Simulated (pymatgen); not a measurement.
# Ni₃Mo₂Si seen with X-rays and with neutrons

Ni₃Mo₂Si in the hexagonal space group P6₃/mmc, with a = 4.726 Å and c = 7.469 Å (computed by DFT). The two patterns below are simulations from the same structure, for Mo Kα radiation (0.7107 Å) and neutrons of 1.909 Å (without magnetic scattering). The axis Q = 4π sin θ/λ doesn’t depend on the wavelength, so lines of the same planes stand at the same place.

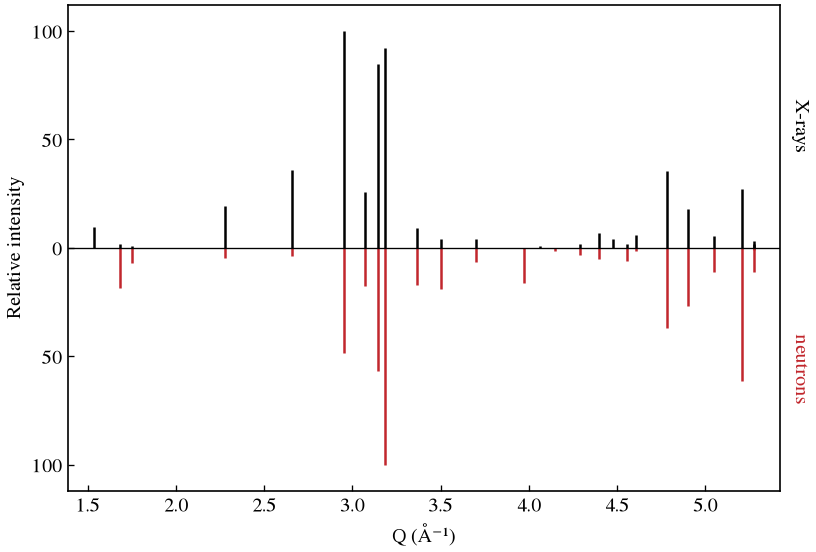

In the range that both cover, (103) (d = 2.127 Å) is the strongest line with X-rays and (201) (d = 1.974 Å) with neutrons. (205) goes from 27 % with X-rays to 62 % with neutrons. (103) goes from 100 % with X-rays to 48 % with neutrons. X-rays scatter from electrons, so Mo with 42 of them outweighs Si with 14, and the atoms' scattering falls off towards high Q. Neutrons scatter from nuclei, without such a fall-off, and with scattering lengths that have nothing to do with the number of electrons: 6.7 fm for Mo, 10.3 fm for Ni and 4.1 fm for Si. The X-ray pattern was computed with B factors of 1.0 to 1.6 Å², the neutron pattern with a B factor of 0.8 Å². Both patterns are scaled to their strongest line in the range shown; lines under about 1 % are missing.

What the underlying runs cost (pymatgen, SiNi3Mo2), all on 1 thread of Arm Neoverse V2, shared host:

| run | wall time |
| --- | --- |
| X-ray powder pattern | 1.4 s |
| neutron powder pattern | 1.3 s |
